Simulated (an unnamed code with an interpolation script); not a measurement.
# What G₀W₀ does to the density of states of MgIn₂S₄

MgIn₂S₄, cubic, space group Fd3̄m (No. 227), a = 10.687 Å. LDA levels and G₀W₀ quasiparticle levels, both computed with an electronic-structure code and interpolated to a dense mesh through Wannier functions; each level is drawn as a Gaussian (σ = 0.24 eV), and only the bands next to the gap are shown, the empty ones as far up as the interpolation can be trusted.

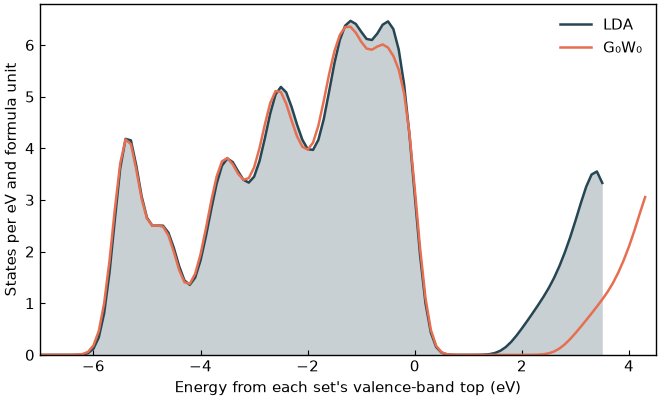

The quasiparticle correction widens the gap from 1.71 to 2.72 eV. The filled bands in the plot are 5.65 eV wide in LDA and 5.71 eV in G₀W₀. The run has no spin–orbit coupling, which matters for In. Basis and mesh are finite, so the G₀W₀ gap isn't fully converged. It also depends on the LDA levels that it starts from.

Measured cost of this study's runs, whether or not they are used above (LDA, MgIn2S4, 14 atoms, k-mesh 2×2×2, cutoff 420 eV), all on 1 × NVIDIA H100 80GB HBM3 (shared by up to 6 runs) with 2 threads of AMD EPYC 7R13 (Zen 3), shared host:

| run | empty bands | screening cutoff | frequencies | wall time |
| --- | --- | --- | --- | --- |
| SCF and Wannier overlaps | – | – | – | 17 s |
| G0W0 | 799 | 110 eV | contour deformation | 15 s |
